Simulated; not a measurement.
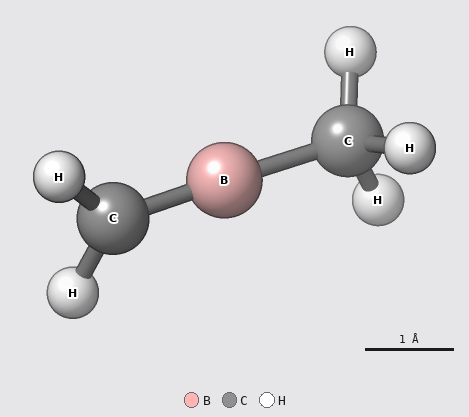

The structure as given in the input (ball-and-stick view, seen at a tilt).

## Single-point calculation, with input and output: C₂H₅B

C₂H₅B, computed with RHF-MP2, frozen core/def2-QZVPP.

The geometry comes from this level: PBE0-D4/def2-TZVP.

### The input
```yaml
crystal:
  periodic: [false, false, false]
  atoms:
    - {symbol: B, position_ang: [-0.107500, 0.311673, 0.438305]}
    - {symbol: C, position_ang: [-0.455301, 1.363726, -0.384118]}
    - {symbol: C, position_ang: [0.234340, -0.868961, 1.339086]}
    - {symbol: H, position_ang: [-1.432182, 1.437118, -0.851743]}
    - {symbol: H, position_ang: [0.225435, 2.177909, -0.611927]}
    - {symbol: H, position_ang: [-0.653929, -1.513909, 1.364973]}
    - {symbol: H, position_ang: [1.057290, -1.476511, 0.955716]}
    - {symbol: H, position_ang: [0.444791, -0.575763, 2.370048]}
basis:
  gaussian: {orbitals: "def2-QZVPP.json"}
correlation: {method: mp2}
```

Launch command:
```bash
dft run in.yaml --threads 4 --pin off --events-out ev --progress --plain --max-ram 9574MiB
```

### The program's output
```
Functional definition: HF
  name "HF"
  cite "Fock, Z. Phys. 61, 126 (1930) doi:10.1007/BF01340294"
  parent pbe
  exchange = exact_x
  correlation = 0
1895 factors; integrals over basis functions are off by at most 7.7e-4 eV
mean field evaluation 1: about -2808.0361 eV, gradient 3.7e1 eV
mean field evaluation 2: about -2808.0369 eV, gradient 3.7e1 eV
mean field evaluation 4: about -2811.5500 eV, gradient 3.1e0 eV
mean field evaluation 8: about -2811.6156 eV, gradient 1.1e-1 eV
mean field -2811.61569963 eV, -103.3249711799 hartree, gradient 2.2e-6 eV, S^2 0.000000; 0 other end points of the search recorded, 0 dependent functions left out
3 core orbitals not correlated: weight in the atoms' cores, before any rotation towards them, 1.000 or more for the frozen orbitals, at most 0.000 for the correlated occupied ones
reference -2811.61569963 eV, -103.3249711799 hartree; 8, 8 occupied and 310, 310 virtual orbitals, 1895 factors
second order -12.52691781 eV of doubles, -0.00000000 eV of singles
Total energy: -2824.14261744 eV, -103.7853269182 hartree
```

### Key numbers

- outcome: converged
- total energy: −2824.1426 eV
- mean-field energy: −2811.6157 eV
- SCF solution under orbital rotations: stable
- hardware: 4 threads of Arm Neoverse V1, 23 GiB of memory available, shared host
- wall time: 5.5 s (CPU time 19 s)
- peak memory: 1 GiB
